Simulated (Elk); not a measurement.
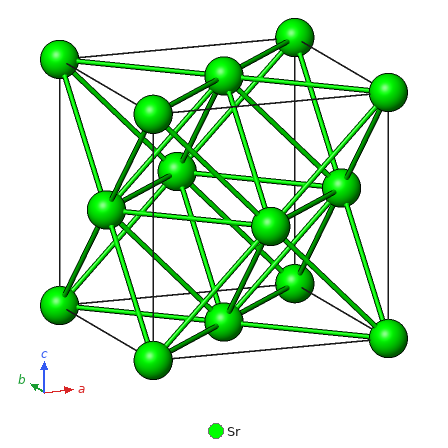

System: Sr, space group Fm-3m (No. 225). The picture shows the conventional cell.

Structure:
```
CELL_PARAMETERS angstrom
0.00000 3.04235 3.04235
3.04235 0.00000 3.04235
3.04235 3.04235 0.00000
ATOMIC_POSITIONS crystal
Sr 0.00000 0.00000 0.00000
```

Calculation (Elk 11.2.3 (patched build)): all-electron LAPW DFT, no spin polarisation; energies at scaled volumes of the given cell, shape and fractions fixed, counted from the fit's minimum, third-order Birch-Murnaghan fit. Level: PBE.

k mesh 8×8×8; occupations Fermi–Dirac; smearing width 0.05 eV; potentials APW+lo converged; program settings rgkmax 10.

Describe the result: the energy against volume. The volume takes the values 52.94, 54.07, 55.19, 56.32, 57.45, 58.57, 59.70 Å³/atom.

A third-order Birch–Murnaghan fit gives V0 = 54.70 Å³/atom, B0 = 11.7 GPa and B′ = 3.5. The energy is 2.18 meV/atom at volume 52.94 Å³/atom and 14.65 meV/atom at 59.70 Å³/atom; the lowest computed point is at volume 55.19 Å³/atom (0.16 meV/atom), in a single well.

```tsv
volume (Å³/atom)	energy (meV/atom)
52.94	2.18
54.07	0.27
55.19	0.16
56.32	1.69
57.45	4.68
58.57	9.05
59.70	14.65
```

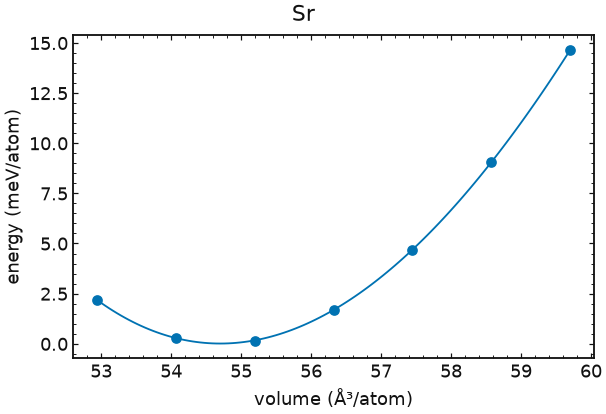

The PBE single point behind this took 93 s on 4 threads of Arm Neoverse V2. Launch command: `OMP_NUM_THREADS=4 elk`. The host was shared, so the time is rough.
